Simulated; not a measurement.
Geometry relaxation of TiAu (part 1 of 2)

TiAu (8 atoms in the cell), computed with DFT LDA, scalar-relativistic, plane waves, PAW, spin-polarised.

The structure derives from a Materials Project entry. Figures and captions count atoms from 1; the log counts them from 0 in places.

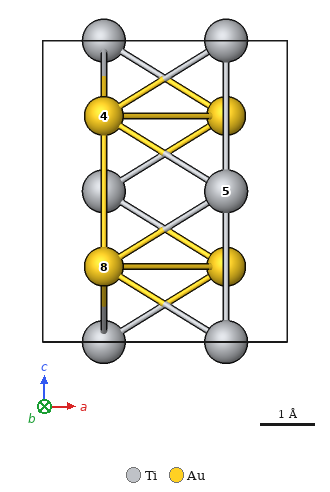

Figure 1. The input geometry (ball-and-stick view of the cell of the calculation, along the b axis; atoms are numbered from 1 in the order of the input). Near neighbours in the crystal (not all of them lie inside the picture): Ti has 8 Au at 2.79 to 2.86 Å and 4 Ti at 2.83 to 2.92 Å; Au has 4 Au at 2.83 to 2.90 Å and 8 Ti at 2.79 to 2.86 Å.

## The input
```yaml
crystal:
  lattice:
    - [-4.6012606843, 0.0, 0.0]
    - [0.0, 0.0, -4.930046848]
    - [0.0, -5.6687715038, 0.0]
  atoms:
    - { symbol: Ti, position: [-0.25, -0.816847941, 0.0], spin: 0.33 }
    - { symbol: Ti, position: [-0.75, -0.183152059, 0.0], spin: 0.33 }
    - { symbol: Au, position: [-0.25, -0.3216158519, -0.2499997966] }
    - { symbol: Au, position: [-0.75, -0.6783841481, -0.2499997966] }
    - { symbol: Ti, position: [-0.25, -0.8168472323, 0.5], spin: -0.33 }
    - { symbol: Ti, position: [-0.75, -0.1831527677, 0.5], spin: -0.33 }
    - { symbol: Au, position: [-0.25, -0.3216158519, 0.2499997966] }
    - { symbol: Au, position: [-0.75, -0.6783841481, 0.2499997966] }
basis:
  ecutwfc: 420
  ecutrho_ratio: 4
kpoints:
  mp_grid: { grid: [10, 8, 8] }
hamiltonian:
  xc: lda
scf:
  occupations: { method: gaussian, width: 0.05 }
output:
  forces: true
  stress: true
  eigenvalues: true
  populations: true
magnetization:
  spin_polarized: true
relax:
  f_tol: 0.01
  max_steps: 40
  cell: { stress_tol: 0.1, fix: [volume] }
```

Machine: 2 threads of Arm Neoverse N1, 98 GiB of memory available, shared host.

Command:
```bash
dft run input.yaml --threads 2 --pin off --max-ram 5120MiB --backend cpu --events-out ev --progress --plain --runs-dir out
```

## Output
```
Engine: dft, aarch64-unknown-linux-gnu
Pseudopotentials: kind: paw
Pseudopotential: Ti, paw, valence charge 12, recommended cutoff 420 eV (normal), Ti.paw
Pseudopotential: Au, paw, valence charge 19, recommended cutoff 420 eV (normal), Au.paw
Functional definition: SPW92
  exchange = slater_x
  correlation = pw_c
Crystal: 8 atoms, lattice volume = 128.593 Å³
Basis set: ecut = 420 eV, 2533 PW (Γ)
Bands: 76, of which v1, the nominal top of the filled ones, is band 62 counted from 1 (61 counted from 0)
Symmetry: 8 space group operations
Space group: Pmma (ITA 51), of the structure as read, at distance tolerance 5.0e-5 Å
Magnetic group: BNS 51.299 (UNI 397), of the structure as read, at distance tolerance 5.0e-5 Å
k-points: 150 of 640
Non-local potential: Ti, projectors of the file, l = 0: 3, l = 1: 2, l = 2: 3, l = 3: 1
Non-local potential: Au, projectors of the file, l = 0: 3, l = 1: 2, l = 2: 2, l = 3: 1
PAW form: soft (Blöchl's): semilocal exchange-correlation on the pseudo side does not see the compensation charge
PAW frozen core: Ti, regenerated for the run's functional, and the local potential with it (the file was generated under x = pbe(κ = 0.804, μ = 0.2195149727645171), c = pbe(β = 0.06672455060314922))
PAW frozen core: Au, regenerated for the run's functional, and the local potential with it (the file was generated under x = pbe(κ = 0.804, μ = 0.2195149727645171), c = pbe(β = 0.06672455060314922))
PAW one-centre angular grid: Ti, 590 points (default); XC on 64 Gauss nodes
PAW one-centre angular grid: Au, 590 points (default); XC on 64 Gauss nodes
Initial density: superposition of atomic densities (chi_scale 0.1, normalization cell, long waves kept (reshape's long-wave potential 0.01 eV rms))
Starting moments: Σ|m| = 1.32 μB on 4 of 8 sites
Starting magnetic order: antiferromagnet; a translation exchanges its spin sublattices: spin-degenerate at every k-point
Initial wavefunctions: pseudopotential atomic-orbital guess
Functional: x = slater, c = lda
WARN: the translation (0, 0, 0.5) carries every atom to within crystal.symmetry.tolerance of an atom of its element with the starting moment reversed, but both spin channels are solved: site 0 translated lies 7.09e-7 (fractional; 3.49e-6 Å) from site 4 (counted from 0 in this solve's list of atoms, which can differ from the deck's where the deck declares a space group, asks for a supercell or sets defects), and one channel is solved only where every such distance is under 5.68e-14 (fractional). A two-channel solve makes about twice the Hamiltonian applications of a one-channel solve. Where the deck types every atom, coordinates typed digit for digit as the partner's plus the translation, between 0 and 1 (0.2553 and 0.7553), lie under that distance; relaxed ones, or ones converted from Cartesian, may not. crystal.symmetry.spin_inversion_symmetry: false solves both channels without this notice (see the input reference for what else it changes)
SCF iter   1: F=—  HF=-61282.475927 eV  |F-HF|=—  |Δ(HF+E_count)|=         —  Δρ=1.49e-1 (↑1.49e-1 ↓1.49e-1)  dr2=2.26e2  dr2_m=1.32e-2  M=0.000 μB ∫|m|=0.955 μB  β_m=0.30  ethr=3.10e-3  ⟨swp⟩=3.5  Hψ=64448  notcnv=0
Mixer restart at iter 1: flushing history
preconditioner: auto → Kerker (q_TF=auto, 2.712 Å⁻¹)  [metal: Δε(μ)=0.002 eV  Ē_g=5.086 eV  σ=0.050 eV  W_gap=0.02  n_scr=38 (ndim 8)  ℏωp=25.4 eV  f_vac=0.000  D(μ)=7.30/eV (n_scr^D=72)]
spin=Collinear: Kerker preconditioning applied to the charge; magnetization (m = ρ↑ − ρ↓) channel mixes plain (no charge-response kernel on spin).
SCF iter   2: F=—  HF=-61271.790830 eV  |F-HF|=—  |Δ(HF+E_count)|=    1.07e1  Δρ=6.40e-2 (↑6.40e-2 ↓6.40e-2)  dr2=4.90e1  dr2_m=1.26e-2  M=0.000 μB ∫|m|=1.036 μB  β_m=0.40  ethr=3.10e-3  ⟨swp⟩=3.3  Hψ=49746  notcnv=0  defer=2080
SCF iter   3: F=—  HF=-61264.757233 eV  |F-HF|=—  |Δ(HF+E_count)|=    7.03e0  Δρ=1.95e-2 (↑1.95e-2 ↓1.95e-2)  dr2=3.11e0  dr2_m=1.09e-2  M=0.000 μB ∫|m|=1.212 μB  β_m=0.62  ethr=3.10e-3  ⟨swp⟩=3.3  Hψ=44318  notcnv=0  defer=2190
SCF iter   4: F=—  HF=-61264.591258 eV  |F-HF|=—  |Δ(HF+E_count)|=   1.66e-1  Δρ=7.78e-3 (↑7.78e-3 ↓7.78e-3)  dr2=3.82e-1  dr2_m=8.63e-4  M=0.000 μB ∫|m|=1.334 μB  β_m=0.63  ethr=2.51e-3  ⟨swp⟩=2.3  Hψ=47376  notcnv=0  defer=2078
SCF iter   5: F=—  HF=-61264.701725 eV  |F-HF|=—  |Δ(HF+E_count)|=   1.10e-1  Δρ=3.16e-3 (↑3.16e-3 ↓3.16e-3)  dr2=7.34e-2  dr2_m=4.07e-4  M=0.000 μB ∫|m|=1.386 μB  β_m=0.82  ethr=3.08e-4  ⟨swp⟩=2.1  Hψ=36268  notcnv=0  defer=2078
SCF iter   6: F=—  HF=-61264.693249 eV  |F-HF|=—  |Δ(HF+E_count)|=         —  Δρ=1.87e-3 (↑1.87e-3 ↓1.87e-3)  dr2=1.49e-2  dr2_m=2.05e-3  M=0.000 μB ∫|m|=1.534 μB  β_m=0.82  ethr=5.92e-5  ⟨swp⟩=2.0  Hψ=35110  notcnv=0  defer=2078
Mixer restart at iter 6: flushing history
SCF iter   7: F=—  HF=-61264.694652 eV  |F-HF|=—  |Δ(HF+E_count)|=   1.40e-3  Δρ=6.06e-4 (↑6.06e-4 ↓6.06e-4)  dr2=1.26e-3  dr2_m=2.11e-4  M=0.000 μB ∫|m|=1.558 μB  β_m=0.82  ethr=1.20e-5  ⟨swp⟩=2.5  Hψ=40154  notcnv=0  defer=2096
SCF iter   8: F=—  HF=-61264.694559 eV  |F-HF|=—  |Δ(HF+E_count)|=   9.31e-5  Δρ=2.72e-4 (↑2.72e-4 ↓2.72e-4)  dr2=4.18e-4  dr2_m=5.38e-5  M=0.000 μB ∫|m|=1.570 μB  β_m=0.89  ethr=1.02e-6  ⟨swp⟩=2.0  Hψ=38792  notcnv=0  defer=2096
SCF iter   9: F=—  HF=-61264.694452 eV  |F-HF|=—  |Δ(HF+E_count)|=   1.08e-4  Δρ=8.57e-5 (↑8.57e-5 ↓8.56e-5)  dr2=5.30e-5  dr2_m=5.40e-7  M=0.000 μB ∫|m|=1.577 μB  β_m=0.95  ethr=3.37e-7  ⟨swp⟩=2.0  Hψ=31662  notcnv=0  defer=2096
SCF iter  10: F=—  HF=-61264.694448 eV  |F-HF|=—  |Δ(HF+E_count)|=   3.55e-6  Δρ=2.54e-5 (↑2.54e-5 ↓2.54e-5)  dr2=5.54e-6  dr2_m=6.95e-9  M=0.000 μB ∫|m|=1.577 μB  β_m=0.97  ethr=4.28e-8  ⟨swp⟩=2.0  Hψ=35240  notcnv=0  defer=2096
SCF iter  11: F=—  HF=-61264.694449 eV  |F-HF|=—  |Δ(HF+E_count)|=   8.13e-7  Δρ=8.85e-6 (↑8.84e-6 ↓8.85e-6)  dr2=8.53e-7  dr2_m=1.25e-9  M=0.000 μB ∫|m|=1.577 μB  β_m=0.99  ethr=4.47e-9  ⟨swp⟩=2.3  Hψ=28766  notcnv=0  defer=2096
SCF iter  12: F=—  HF=-61264.694449 eV  |F-HF|=—  |Δ(HF+E_count)|=   9.58e-8  Δρ=3.40e-6 (↑3.34e-6 ↓3.40e-6)  dr2=5.87e-8  dr2_m=2.44e-9  M=0.000 μB ∫|m|=1.577 μB  β_m=0.90  ethr=6.88e-10  ⟨swp⟩=2.0  Hψ=31753  notcnv=0  defer=2096
SCF iter  13: F=-61264.694449 eV  HF=-61264.694449 eV  |F-HF|=2.18e-9  |Δ(HF+E_count)|=   2.54e-9  Δρ=7.05e-7 (↑6.86e-7 ↓7.05e-7)  dr2=2.56e-9  dr2_m=1.31e-10  M=0.000 μB ∫|m|=1.577 μB  ethr=4.74e-11  ⟨swp⟩=8.8  Hψ=91159  notcnv=0
SCF 1 converged in 13 iterations: F = -61264.694449 eV  dr2 = 2.56e-9
  greatest PAW one-centre occupation: 1.003 electrons in one spin orbital (limit 2), on the Au atom at site 7 (counted from 0), in its partial waves of l = 0
relax step   1: F+E_penalty+E_count = -61264.69444900 eV  Δ(F+E_penalty+E_count) = +0.000e0 eV  max|allowed force component| = 4.270e-2 eV/Å  Δτ_max = 0.0000 Å  P = -3.399 GPa  Ω = 128.593 Å³  fix = [volume]  reactions: volume -3.399 GPa  (13 SCF iters, dr2 threshold 1.00e-7 eV, accepted)
Initial density: handed on by an earlier stage of this run
Starting moments: Σ|m| = 1.32 μB on 4 of 8 sites; this step starts from the density that it was given
Initial wavefunctions: those handed on with the density
the translation (0, 0, 0.5) carries every atom to within crystal.symmetry.tolerance of an atom of its element with the starting moment reversed, but both spin channels are solved: site 2 translated lies 4.40e-7 (fractional; 2.50e-6 Å) from site 6 (counted from 0 in this solve's list of atoms, which can differ from the deck's where the deck declares a space group, asks for a supercell or sets defects), and one channel is solved only where every such distance is under 5.68e-14 (fractional). A two-channel solve makes about twice the Hamiltonian applications of a one-channel solve. Where the deck types every atom, coordinates typed digit for digit as the partner's plus the translation, between 0 and 1 (0.2553 and 0.7553), lie under that distance; relaxed ones, or ones converted from Cartesian, may not. crystal.symmetry.spin_inversion_symmetry: false solves both channels without this notice (see the input reference for what else it changes)
iter 1 solved again at ethr=9.78e-6 eV; its pass at ethr=3.10e-3 eV (dr2=1.21e-2 eV) is discarded
SCF iter   1: F=—  HF=-61264.697744 eV  |F-HF|=—  |Δ(HF+E_count)|=         —  Δρ=9.22e-4 (↑9.22e-4 ↓9.22e-4)  dr2=1.20e-2  dr2_m=1.30e-4  M=0.000 μB ∫|m|=1.559 μB  β_m=0.65  ethr=9.78e-6  ⟨swp⟩=1.8  Hψ=69936  notcnv=0
preconditioner: auto → Kerker (q_TF=auto, 2.342 Å⁻¹)  [metal: Δε(μ)=0.001 eV  Ē_g=5.869 eV  σ=0.050 eV  W_gap=0.01  n_scr=28 (ndim 8)  ℏωp=25.4 eV  f_vac=0.000  D(μ)=7.12/eV (n_scr^D=72)]
spin=Collinear: Kerker preconditioning applied to the charge; magnetization (m = ρ↑ − ρ↓) channel mixes plain (no charge-response kernel on spin).
SCF iter   2: F=—  HF=-61264.695511 eV  |F-HF|=—  |Δ(HF+E_count)|=   2.23e-3  Δρ=3.68e-4 (↑3.68e-4 ↓3.68e-4)  dr2=2.34e-3  dr2_m=2.54e-5  M=0.000 μB ∫|m|=1.555 μB  β_m=0.65  ethr=9.64e-6  ⟨swp⟩=2.0  Hψ=29728  notcnv=0
SCF iter   3: F=—  HF=-61264.694941 eV  |F-HF|=—  |Δ(HF+E_count)|=   5.70e-4  Δρ=9.59e-5 (↑9.59e-5 ↓9.59e-5)  dr2=6.77e-5  dr2_m=5.32e-7  M=0.000 μB ∫|m|=1.552 μB  β_m=0.82  ethr=1.89e-6  ⟨swp⟩=2.0  Hψ=31772  notcnv=0
SCF iter   4: F=—  HF=-61264.694927 eV  |F-HF|=—  |Δ(HF+E_count)|=   1.40e-5  Δρ=2.83e-5 (↑2.83e-5 ↓2.83e-5)  dr2=4.86e-6  dr2_m=2.21e-8  M=0.000 μB ∫|m|=1.552 μB  β_m=0.81  ethr=5.46e-8  ⟨swp⟩=2.0  Hψ=31630  notcnv=0
SCF iter   5: F=—  HF=-61264.694934 eV  |F-HF|=—  |Δ(HF+E_count)|=   6.61e-6  Δρ=1.37e-5 (↑1.36e-5 ↓1.37e-5)  dr2=1.04e-6  dr2_m=4.69e-8  M=0.000 μB ∫|m|=1.552 μB  β_m=0.91  ethr=3.92e-9  ⟨swp⟩=2.0  Hψ=35516  notcnv=0
SCF iter   6: F=—  HF=-61264.694935 eV  |F-HF|=—  |Δ(HF+E_count)|=   8.42e-7  Δρ=4.38e-6 (↑4.37e-6 ↓4.38e-6)  dr2=6.53e-8  dr2_m=1.07e-8  M=0.000 μB ∫|m|=1.553 μB  β_m=0.95  ethr=8.38e-10  ⟨swp⟩=2.0  Hψ=31922  notcnv=0
SCF iter   7: F=—  HF=-61264.694935 eV  |F-HF|=—  |Δ(HF+E_count)|=   5.63e-8  Δρ=2.51e-6 (↑2.51e-6 ↓2.51e-6)  dr2=3.82e-8  dr2_m=3.18e-11  M=0.000 μB ∫|m|=1.553 μB  β_m=0.86  ethr=5.27e-11  ⟨swp⟩=2.0  Hψ=36756  notcnv=0
SCF iter   8: F=-61264.694935 eV  HF=-61264.694935 eV  |F-HF|=4.16e-8  |Δ(HF+E_count)|=   7.21e-8  Δρ=2.06e-6 (↑2.03e-6 ↓2.06e-6)  dr2=4.39e-8  dr2_m=9.79e-11  M=0.000 μB ∫|m|=1.553 μB  ethr=3.08e-11  ⟨swp⟩=2.0  Hψ=60930  notcnv=0
the search or the solves at the SCF's close seem to have found levels that the self-consistency loop had missed (the run counts 2). By its estimate they hold under 1e-12 electrons; where the run keeps them, the occupations were computed again with them
SCF 2 converged in 8 iterations: F = -61264.694935 eV  dr2 = 4.39e-8
relax step   2: F+E_penalty+E_count = -61264.69493468 eV  Δ(F+E_penalty+E_count) = -4.857e-4 eV  max|allowed force component| = 2.724e-2 eV/Å  Δτ_max = 0.0104 Å  P = -3.274 GPa  Ω = 128.593 Å³  energy of the carried Pulay correction = +2.608e-17 eV  fix = [volume]  reactions: volume -3.274 GPa  (8 SCF iters, dr2 threshold 1.14e-7 eV, accepted)
the translation (0, 0, 0.5) carries every atom to within crystal.symmetry.tolerance of an atom of its element with the starting moment reversed, but both spin channels are solved: site 2 translated lies 4.70e-9 (fractional; 2.67e-8 Å) from site 6 (counted from 0 in this solve's list of atoms, which can differ from the deck's where the deck declares a space group, asks for a supercell or sets defects), and one channel is solved only where every such distance is under 5.68e-14 (fractional). A two-channel solve makes about twice the Hamiltonian applications of a one-channel solve. Where the deck types every atom, coordinates typed digit for digit as the partner's plus the translation, between 0 and 1 (0.2553 and 0.7553), lie under that distance; relaxed ones, or ones converted from Cartesian, may not. crystal.symmetry.spin_inversion_symmetry: false solves both channels without this notice (see the input reference for what else it changes)
iter 1 solved again at ethr=1.36e-6 eV; its pass at ethr=3.10e-3 eV (dr2=1.69e-3 eV) is discarded
SCF iter   1: F=—  HF=-61264.695612 eV  |F-HF|=—  |Δ(HF+E_count)|=         —  Δρ=3.77e-4 (↑3.77e-4 ↓3.77e-4)  dr2=1.68e-3  dr2_m=3.29e-5  M=-0.000 μB ∫|m|=1.566 μB  β_m=0.65  ethr=1.36e-6  ⟨swp⟩=1.8  Hψ=67644  notcnv=0
preconditioner: auto → Kerker (q_TF=auto, 2.342 Å⁻¹)  [metal: Δε(μ)=0.003 eV  Ē_g=5.870 eV  σ=0.050 eV  W_gap=0.03  n_scr=28 (ndim 8)  ℏωp=25.4 eV  f_vac=0.000  D(μ)=7.17/eV (n_scr^D=72)]
spin=Collinear: Kerker preconditioning applied to the charge; magnetization (m = ρ↑ − ρ↓) channel mixes plain (no charge-response kernel on spin).
SCF iter   2: F=—  HF=-61264.695279 eV  |F-HF|=—  |Δ(HF+E_count)|=   3.33e-4  Δρ=1.57e-4 (↑1.57e-4 ↓1.57e-4)  dr2=3.18e-4  dr2_m=7.93e-6  M=-0.000 μB ∫|m|=1.569 μB  β_m=0.65  ethr=1.35e-6  ⟨swp⟩=2.0  Hψ=29894  notcnv=0
SCF iter   3: F=—  HF=-61264.695200 eV  |F-HF|=—  |Δ(HF+E_count)|=   7.92e-5  Δρ=3.65e-5 (↑3.65e-5 ↓3.65e-5)  dr2=7.41e-6  dr2_m=2.13e-7  M=-0.000 μB ∫|m|=1.571 μB  β_m=0.82  ethr=2.56e-7  ⟨swp⟩=2.0  Hψ=31784  notcnv=0
SCF iter   4: F=—  HF=-61264.695200 eV  |F-HF|=—  |Δ(HF+E_count)|=   7.39e-8  Δρ=9.59e-6 (↑9.59e-6 ↓9.59e-6)  dr2=6.50e-7  dr2_m=3.57e-9  M=-0.000 μB ∫|m|=1.571 μB  β_m=0.83  ethr=5.97e-9  ⟨swp⟩=2.0  Hψ=31472  notcnv=0
SCF iter   5: F=—  HF=-61264.695200 eV  |F-HF|=—  |Δ(HF+E_count)|=   4.92e-7  Δρ=4.50e-6 (↑4.49e-6 ↓4.50e-6)  dr2=7.88e-8  dr2_m=7.52e-9  M=-0.000 μB ∫|m|=1.571 μB  β_m=0.91  ethr=5.24e-10  ⟨swp⟩=2.0  Hψ=35512  notcnv=0
SCF iter   6: F=—  HF=-61264.695200 eV  |F-HF|=—  |Δ(HF+E_count)|=   4.69e-9  Δρ=1.27e-6 (↑1.26e-6 ↓1.27e-6)  dr2=4.54e-9  dr2_m=9.34e-10  M=-0.000 μB ∫|m|=1.571 μB  β_m=0.96  ethr=6.35e-11  ⟨swp⟩=2.0  Hψ=31866  notcnv=0
SCF iter   7: F=-61264.695200 eV  HF=-61264.695200 eV  |F-HF|=2.07e-8  |Δ(HF+E_count)|=   4.97e-9  Δρ=1.61e-6 (↑1.61e-6 ↓1.55e-6)  dr2=2.15e-8  dr2_m=7.07e-11  M=0.000 μB ∫|m|=1.571 μB  ethr=3.66e-12  ⟨swp⟩=1.0  Hψ=60861  notcnv=0
SCF 3 converged in 7 iterations: F = -61264.695200 eV  dr2 = 2.15e-8
relax step   3: F+E_penalty+E_count = -61264.69520027 eV  Δ(F+E_penalty+E_count) = -2.656e-4 eV  max|allowed force component| = 2.699e-3 eV/Å  Δτ_max = 0.0036 Å  P = -3.308 GPa  Ω = 128.593 Å³  energy of the carried Pulay correction = +1.304e-17 eV  fix = [volume]  reactions: volume -3.308 GPa  (7 SCF iters, dr2 threshold 4.73e-8 eV, accepted)
Initial wavefunctions: pseudopotential atomic-orbital guess (no wavefunctions were taken with the density)
the translation (0, 0, 0.5) carries every atom to within crystal.symmetry.tolerance of an atom of its element with the starting moment reversed, but both spin channels are solved: site 2 translated lies 4.70e-9 (fractional; 2.67e-8 Å) from site 6 (counted from 0 in this solve's list of atoms, which can differ from the deck's where the deck declares a space group, asks for a supercell or sets defects), and one channel is solved only where every such distance is under 5.68e-14 (fractional). A two-channel solve makes about twice the Hamiltonian applications of a one-channel solve. Where the deck types every atom, coordinates typed digit for digit as the partner's plus the translation, between 0 and 1 (0.2553 and 0.7553), lie under that distance; relaxed ones, or ones converted from Cartesian, may not. crystal.symmetry.spin_inversion_symmetry: false solves both channels without this notice (see the input reference for what else it changes)
iter 1 solved again at ethr=1.01e-8 eV; its pass at ethr=3.10e-3 eV (dr2=1.25e-5 eV) is discarded
SCF iter   1: F=—  HF=-61264.695199 eV  |F-HF|=—  |Δ(HF+E_count)|=         —  Δρ=2.25e-6 (↑2.25e-6 ↓2.24e-6)  dr2=7.18e-9  dr2_m=8.49e-11  M=-0.000 μB ∫|m|=1.571 μB  β_m=0.65  ethr=1.01e-8  ⟨swp⟩=4.1  Hψ=133382  notcnv=0
preconditioner: auto → Kerker (q_TF=auto, 2.342 Å⁻¹)  [metal: Δε(μ)=0.004 eV  Ē_g=5.870 eV  σ=0.050 eV  W_gap=0.05  n_scr=28 (ndim 8)  ℏωp=25.4 eV  f_vac=0.000  D(μ)=7.16/eV (n_scr^D=72)]
spin=Collinear: Kerker preconditioning applied to the charge; magnetization (m = ρ↑ − ρ↓) channel mixes plain (no charge-response kernel on spin).
SCF iter   2: F=—  HF=-61264.695200 eV  |F-HF|=—  |Δ(HF+E_count)|=   4.75e-7  Δρ=7.71e-7 (↑7.71e-7 ↓7.71e-7)  dr2=7.22e-10  dr2_m=6.92e-12  M=-0.000 μB ∫|m|=1.571 μB  β_m=0.56  ethr=5.79e-12  ⟨swp⟩=2.6  Hψ=42457  notcnv=0
SCF iter   3: F=—  HF=-61264.695200 eV  |F-HF|=—  |Δ(HF+E_count)|=  6.40e-10  Δρ=2.52e-7 (↑2.52e-7 ↓2.51e-7)  dr2=2.59e-10  dr2_m=1.08e-12  M=-0.000 μB ∫|m|=1.571 μB  β_m=0.72  ethr=1.00e-12  ⟨swp⟩=2.0  Hψ=24686  notcnv=0
SCF iter   4: F=-61264.695200 eV  HF=-61264.695200 eV  |F-HF|=2.18e-11  |Δ(HF+E_count)|=  8.00e-11  Δρ=9.39e-8 (↑9.39e-8 ↓9.23e-8)  dr2=3.51e-11  dr2_m=5.86e-13  M=-0.000 μB ∫|m|=1.571 μB  ethr=1.00e-12  ⟨swp⟩=2.7  Hψ=59130  notcnv=0
SCF 4 converged in 4 iterations: F = -61264.695200 eV  dr2 = 3.51e-11
relax step   4: F+E_penalty+E_count = -61264.69519973 eV  Δ(F+E_penalty+E_count) = +5.412e-7 eV  max|allowed force component| = 2.719e-3 eV/Å  Δτ_max = 0.0000 Å  P = -3.308 GPa  Ω = 128.593 Å³  fix = [volume]  reactions: volume -3.308 GPa  stress off target by 1.34e-2 GPa on what of the cell is left free  SCF on the basis re-selected at this cell (its energy is not comparable with the rows above)  (4 SCF iters)
```

The LDA fixed-volume relaxation behind this (8 atoms in its input) needed 14 min of wall time on 2 threads of Arm Neoverse N1. The machine was shared, so the time is rough. The program was a development build.
